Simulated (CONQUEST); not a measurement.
**Hf: density-of-states run**

System: Hf (slab, 8 atoms in the cell).
Method: Kohn-Sham DFT of a periodic cell, LDA-GTH, PseudoDojo NC PBE, no spin polarisation (CONQUEST 1.3).

The structure derives from an entry of the Crystallography Open Database. It belongs to a series of runs on one base structure; here: the (1 1 0) slab of Hf, cut from the database cell, not relaxed.

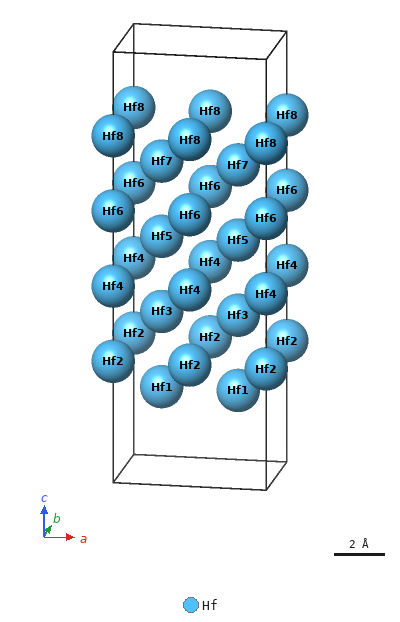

The structure as given in the input (spheres-only view of the 2 × 1 repeat of the cell, with the vacuum cut short, seen slightly off an axis; atoms are numbered from 1 in the order of the input). An atom can appear more than once, as a periodic image.

Input:
```
IO.Title Hf
IO.Coordinates coords.dat
IO.FractionalAtomicCoords F
IO.Iprint 2
IO.Iprint_init 1
General.NumberOfSpecies 1
General.PseudopotentialType hamann
General.DistanceUnits A
General.FunctionalType 2
General.DifferentFunctional T
AtomMove.TypeOfRun static
AtomMove.FullStress T
Grid.GridCutoff 100
DM.SolutionMethod diagon
Diag.MPMesh T
Diag.GammaCentred T
Diag.MPMeshX 6
Diag.MPMeshY 4
Diag.MPMeshZ 1
Diag.kT 0.00183747
minE.SCTolerance 1e-6
SC.MaxIters 100
IO.AtomChargeOutput T
SC.KerkerPreCondition T
SC.KerkerFactor 0.3
SC.LinearMixingFactor 0.3
IO.writeDOS T
IO.write_proj_DOS T
%block ChemicalSpeciesLabel
1 178.490 Hf
%endblock
```

Run as:
```bash
Conquest, then PostProcessCQ with the Process lines added to Conquest_input
```

Output:
```
Simulation cell dimensions:     3.1396 A  x     4.4400 A  x    25.9884 A

      Atomic coordinates (A )
         Atom         X         Y         Z  Species
            1    2.9664    4.1952   14.1729        1
            2    0.0000    0.0000   17.1394        1
            3    2.9664    4.1952   20.1058        1
            4    0.0000    0.0000   23.0723        1
            5    2.9664    4.1952   26.0387        1
            6    0.0000    0.0000   29.0052        1
            7    2.9664    4.1952   31.9716        1
            8    0.0000    0.0000   34.9381        1

         Monkhorst-Pack mesh:   6 x   4 x   1 gamma-centred
        This calculation includes non-local pseudopotentials,
         with a maximum core radius of      8.28664387

    Job title: Hf
    Job to be run: static calculation

    Ground state search:
      Support functions represented with PAO basis
      1:1 PAO to SF mapping
      Non-spin-polarised electrons
      Solving for the K matrix using diagonalisation
      Using Fermi-Dirac smearing

    Integration grid size:     32 x   40 x  240

    Integration grid spacing:  0.098 A  x 0.111 A  x 0.108 A

    Number of species:  1
    --------------------------------------------------------
    |   #  mass (au)  Charge (e)  SF Rad (A )  NSF  Label  |
    --------------------------------------------------------
    |   1    178.490      12.000        4.551   16  Hf     |
    --------------------------------------------------------
          SCF tolerance:                 0.00000100
          SCF iterations:               100

    The functional used will be LDA GTH96

           radial cut-off to be used is taken to be max PAO cut-off radius for this species:    8.286644

           greatest ang. mom. for making density from PAOs:  2
    Minimum blocs/proc is     4800. Maximum blocs/proc is     4800
    set_atom_dens: In set_atomic_density, electrons :      96.000000000000
 matrix_size & matrix_size_padH =          128         128

    Screened ion int: energy:    -299.292859270154 Ha

    new_SC_potl: Starting.  Tolerance:  0.10000E-05

    PulayMixSC: Starting Pulay mixing, A_up =  0.300 A_dn =  0.300
    PulayMixSC: Spin non-polarised calculation.
    PulayMixSC: with Kerker preconditioning, q0 =  0.300
          Harris-Foulkes Energy            :      -449.908957665906939 Ha
          GroundState Energy (E-(1/2)TS)   :      -449.910572807141989 Ha
          Free Energy (E-TS)               :      -449.912187948377039 Ha
          DFT Total Energy                 :      -447.681971684773998 Ha
          Total number of electrons        :        95.999999999997371
    PulayMixSC: Pulay iteration     1 residual:              0.17254E-02
          Harris-Foulkes Energy            :      -449.876205069559319 Ha
          GroundState Energy (E-(1/2)TS)   :      -449.877715114287469 Ha
          Free Energy (E-TS)               :      -449.879225159015618 Ha
          DFT Total Energy                 :      -448.332535357521749 Ha
          Total number of electrons        :        96.000069100365792
    PulayMixSC: Pulay iteration     2 residual:              0.14457E-02
          Harris-Foulkes Energy            :      -449.804503029465820 Ha
          GroundState Energy (E-(1/2)TS)   :      -449.805922612621259 Ha
          Free Energy (E-TS)               :      -449.807342195776698 Ha
          DFT Total Energy                 :      -449.682950613449066 Ha
          Total number of electrons        :        96.000307880074416
    PulayMixSC: Pulay iteration     3 residual:              0.66413E-03
          Harris-Foulkes Energy            :      -449.798675169081605 Ha
          GroundState Energy (E-(1/2)TS)   :      -449.800156656723118 Ha
          Free Energy (E-TS)               :      -449.801638144364631 Ha
          DFT Total Energy                 :      -449.585730394664608 Ha
          Total number of electrons        :        96.000232149982835
    PulayMixSC: Pulay iteration     4 residual:              0.50374E-03
          Harris-Foulkes Energy            :      -449.784720906246378 Ha
          GroundState Energy (E-(1/2)TS)   :      -449.786183780078829 Ha
          Free Energy (E-TS)               :      -449.787646653911281 Ha
          DFT Total Energy                 :      -449.694058529553956 Ha
          Total number of electrons        :        96.000218700053352
    PulayMixSC: Pulay iteration     5 residual:              0.26116E-03
          Harris-Foulkes Energy            :      -449.781531100776306 Ha
          GroundState Energy (E-(1/2)TS)   :      -449.782985616181975 Ha
          Free Energy (E-TS)               :      -449.784440131587587 Ha
          DFT Total Energy                 :      -449.682732910078755 Ha
          Total number of electrons        :        96.000212932369266
    PulayMixSC: Pulay iteration     6 residual:              0.20859E-03
          Harris-Foulkes Energy            :      -449.778058441815574 Ha
          GroundState Energy (E-(1/2)TS)   :      -449.779477925387425 Ha
          Free Energy (E-TS)               :      -449.780897408959220 Ha
          DFT Total Energy                 :      -449.727173904088374 Ha
          Total number of electrons        :        96.000229663424818
    PulayMixSC: Pulay iteration     7 residual:              0.15370E-03
          Harris-Foulkes Energy            :      -449.775540289594801 Ha
          GroundState Energy (E-(1/2)TS)   :      -449.776927805691798 Ha
          Free Energy (E-TS)               :      -449.778315321788739 Ha
          DFT Total Energy                 :      -449.746567433040354 Ha
          Total number of electrons        :        96.000222817826597
    PulayMixSC: Pulay iteration     8 residual:              0.11129E-03
          Harris-Foulkes Energy            :      -449.774699116660145 Ha
          GroundState Energy (E-(1/2)TS)   :      -449.776078077998250 Ha
          Free Energy (E-TS)               :      -449.777457039336355 Ha
          DFT Total Energy                 :      -449.755527651674925 Ha
          Total number of electrons        :        96.000226349878986
    PulayMixSC: Pulay iteration     9 residual:              0.10192E-03
          Harris-Foulkes Energy            :      -449.774022415057743 Ha
          GroundState Energy (E-(1/2)TS)   :      -449.775389837925957 Ha
          Free Energy (E-TS)               :      -449.776757260794227 Ha
          DFT Total Energy                 :      -449.757913962634575 Ha
          Total number of electrons        :        96.000238992889095
    PulayMixSC: Pulay iteration    10 residual:              0.88299E-04
          Harris-Foulkes Energy            :      -449.773677477420335 Ha
          GroundState Energy (E-(1/2)TS)   :      -449.775042246632495 Ha
          Free Energy (E-TS)               :      -449.776407015844654 Ha
          DFT Total Energy                 :      -449.758963000215829 Ha
          Total number of electrons        :        96.000239684414296
[... 23 further cycles ...]
    PulayMixSC: Pulay iteration    34 residual:              0.88803E-05
          Harris-Foulkes Energy            :      -449.769432507986551 Ha
          GroundState Energy (E-(1/2)TS)   :      -449.770821409525695 Ha
          Free Energy (E-TS)               :      -449.772210311064839 Ha
          DFT Total Energy                 :      -449.769485901672226 Ha
          Total number of electrons        :        96.000240874305618
    PulayMixSC: Pulay iteration    35 residual:              0.82381E-05
          Harris-Foulkes Energy            :      -449.769489427662279 Ha
          GroundState Energy (E-(1/2)TS)   :      -449.770879827186320 Ha
          Free Energy (E-TS)               :      -449.772270226710418 Ha
          DFT Total Energy                 :      -449.769504256025186 Ha
          Total number of electrons        :        96.000234531855597
    PulayMixSC: Pulay iteration    36 residual:              0.60922E-05
          Harris-Foulkes Energy            :      -449.769519753687064 Ha
          GroundState Energy (E-(1/2)TS)   :      -449.770912581751588 Ha
          Free Energy (E-TS)               :      -449.772305409816056 Ha
          DFT Total Energy                 :      -449.769525223472044 Ha
          Total number of electrons        :        96.000238453428594
    PulayMixSC: Pulay iteration    37 residual:              0.35836E-05
          Harris-Foulkes Energy            :      -449.769523273220500 Ha
          GroundState Energy (E-(1/2)TS)   :      -449.770916259156763 Ha
          Free Energy (E-TS)               :      -449.772309245093084 Ha
          DFT Total Energy                 :      -449.769525784024836 Ha
          Total number of electrons        :        96.000237567320596
    PulayMixSC: Pulay iteration    38 residual:              0.30758E-05
          Harris-Foulkes Energy            :      -449.769523040942090 Ha
          GroundState Energy (E-(1/2)TS)   :      -449.770916492453182 Ha
          Free Energy (E-TS)               :      -449.772309943964331 Ha
          DFT Total Energy                 :      -449.769526740440938 Ha
          Total number of electrons        :        96.000229151215592
    PulayMixSC: Pulay iteration    39 residual:              0.15845E-05
          Harris-Foulkes Energy            :      -449.769522457899654 Ha
          GroundState Energy (E-(1/2)TS)   :      -449.770916226796089 Ha
          Free Energy (E-TS)               :      -449.772309995692467 Ha
          DFT Total Energy                 :      -449.769526602567964 Ha
          Total number of electrons        :        96.000231044804309
    PulayMixSC: Pulay iteration    40 residual:              0.14693E-05
          Harris-Foulkes Energy            :      -449.769521865791205 Ha
          GroundState Energy (E-(1/2)TS)   :      -449.770916125874010 Ha
          Free Energy (E-TS)               :      -449.772310385956814 Ha
          DFT Total Energy                 :      -449.769526041247332 Ha
          Total number of electrons        :        96.000233733549791
    PulayMixSC: Pulay iteration    41 residual:              0.12847E-05
          Harris-Foulkes Energy            :      -449.769521422455341 Ha
          GroundState Energy (E-(1/2)TS)   :      -449.770915453752991 Ha
          Free Energy (E-TS)               :      -449.772309485050641 Ha
          DFT Total Energy                 :      -449.769526715445068 Ha
          Total number of electrons        :        96.000232613733644
    PulayMixSC: Pulay iteration    42 residual:              0.11304E-05
          Harris-Foulkes Energy            :      -449.769519722567054 Ha
          GroundState Energy (E-(1/2)TS)   :      -449.770913553051457 Ha
          Free Energy (E-TS)               :      -449.772307383535860 Ha
          DFT Total Energy                 :      -449.769526898952847 Ha
          Total number of electrons        :        96.000232564057256
    PulayMixSC: Pulay iteration    43 residual:              0.97912E-06
    PulayMixSC: Reached SCF tolerance of  0.97912E-06 after     43 iterations
      | Number of electrons      =        96.000233
      |* band energy as 2Tr[K.H] =      -108.347550858839242 Ha
      |  screened ion-ion energy =      -299.292859270154224 Ha
      |  Ha correction           =        -2.295973568453522 Ha
      |  XC correction           =       -39.833217438919220 Ha
      | GS Energy as E-(1/2)TS   =      -449.770913553051457 Ha
      | Free Energy as E-TS      =      -449.772307383535860 Ha
      |* Harris-Foulkes energy   =      -449.769519722567054 Ha
      |* DFT total energy        =      -449.769526898952847 Ha
      |  estimated accuracy      =         0.000007176385793 Ha
    get_E_and_F: Change in energy during last step of electronic optimisation:  0.16999E-05

    BIBLIOGRAPHY: Please consider citing the following references in the conquest.bib file

    CONQUEST:         Bowler2002pt, Miyazaki2004, Nakata2020
    Basis:            Bowler2019
    DM:               Bowler:2006xr
    Pseudopotentials: Hamann2013, Bowler2019

    Warnings written to file Conquest_warnings; please check
```

File coords.dat:
```
    3.1395541080     0.0000000000     0.0000000000
    0.0000000000     4.4400000000     0.0000000000
    0.0000000000     0.0000000000    25.9884393800
8
  1.5697770540   2.2200000000   7.5000000043 1 T T T
  0.0000000000   0.0000000000   9.0697770574 1 T T T
  1.5697770540   2.2200000000  10.6395541104 1 T T T
  0.0000000000   0.0000000000  12.2093311635 1 T T T
  1.5697770540   2.2200000000  13.7791082165 1 T T T
  0.0000000000   0.0000000000  15.3488852696 1 T T T
  1.5697770540   2.2200000000  16.9186623226 1 T T T
  0.0000000000   0.0000000000  18.4884393757 1 T T T
```

File PostProcessCQ.log:
```
CONQUEST charge density conversion and STM image simulation

D. R. Bowler (UCL) and A. Nakata (NIMS)

  Creating projected density of states (pDOS); also generating DOS

  Calculating density of states (DOS)
    Reading k-points from eigenvalues file, not setting from input file
    Fermi level:     -0.17029 Ha   (=    -4.634 eV)
  Reading bands between   -0.100E+13Ha and    0.100E+13Ha
  Bands     1 to   128 were written out by CONQUEST
  DOS lower limit set by user:     -0.77030 Ha
  DOS upper limit set by user:      0.22970 Ha
  Sigma set by user:     0.003000 Ha
  Dividing DOS into   401 bins of width     0.002560 Ha
 iDOS_low is    32.000000003199993
  DOS between      -0.782 Ha and Ef integrates to       32.000 electrons
  DOS between      -0.782 Ha and       0.242 Ha integrates to      107.126 electrons

  Calculating projected density of states (DOS)
    Resolving in l
    Producing pDOS for all atoms in cell
  Opening block file: hilbert_make_blk.dat
  Original run on        1 processors
  Results of integrating pDOS between      -0.782 and       0.242 Ha (electrons per atom).
       Atom       Total        l=0        l=1        l=2
          1       3.769      1.079      0.019      2.672
          2       4.130      1.056      0.039      3.036
          3       4.045      0.998      0.042      3.004
          4       4.056      0.983      0.042      3.031
          5       4.056      0.983      0.042      3.031
          6       4.045      0.998      0.042      3.004
          7       4.130      1.056      0.039      3.036
          8       3.769      1.079      0.019      2.672
  Integrated pDOS:      32.000 electrons
```

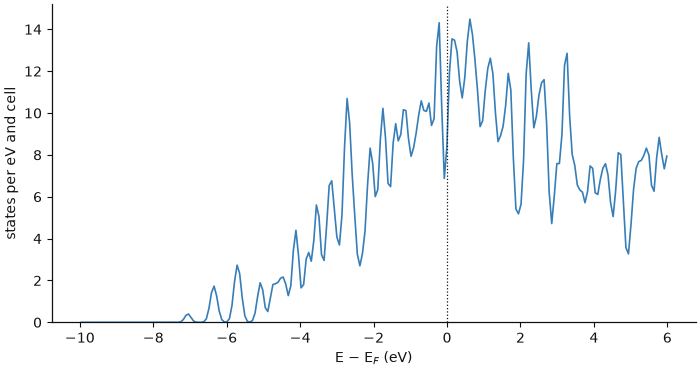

Density of states from the levels on the mesh of the run, whose fine structure reflects that mesh, with energies from the Fermi level of the run. At the top of the window the curve may fall because the computed bands end.

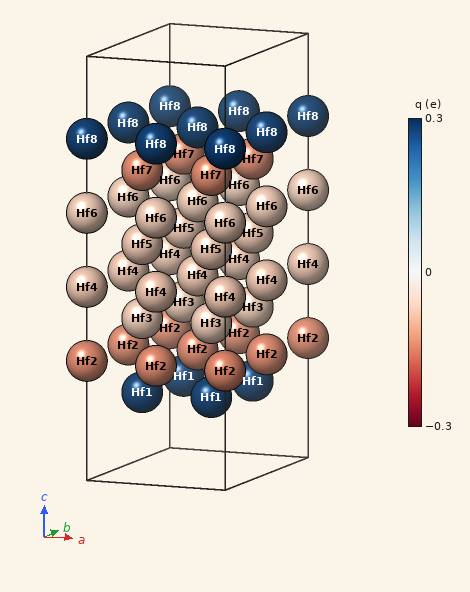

Mulliken charges, as the colour of each atom (spheres-only view of the 2 × 2 repeat of the cell, with the vacuum cut short, seen slightly off an axis; atoms are numbered from 1 in the order of the input; Mulliken charges depend strongly on the basis). By element: Hf −0.14 to +0.28 e.

Summary:

```csv
quantity,value
outcome,converged
electrons treated,96
free energy,−12238.9280 eV
gap on the k-point mesh,none (metallic)
hardware,"1 thread of AMD EPYC (Zen 3), 24 GiB of memory available, shared host"
wall time,3 min
peak memory,1.3 GiB
```

Remarks:

Further notes kept with the run: read_and_write: Functional in input file differs to pseudopotential but proceeding: 2 101. Points of doubt noted for this run: output prints bohr positions as angstrom; potential of other functional; small atomic basis. Spin–orbit coupling is left out, which matters for Hf.
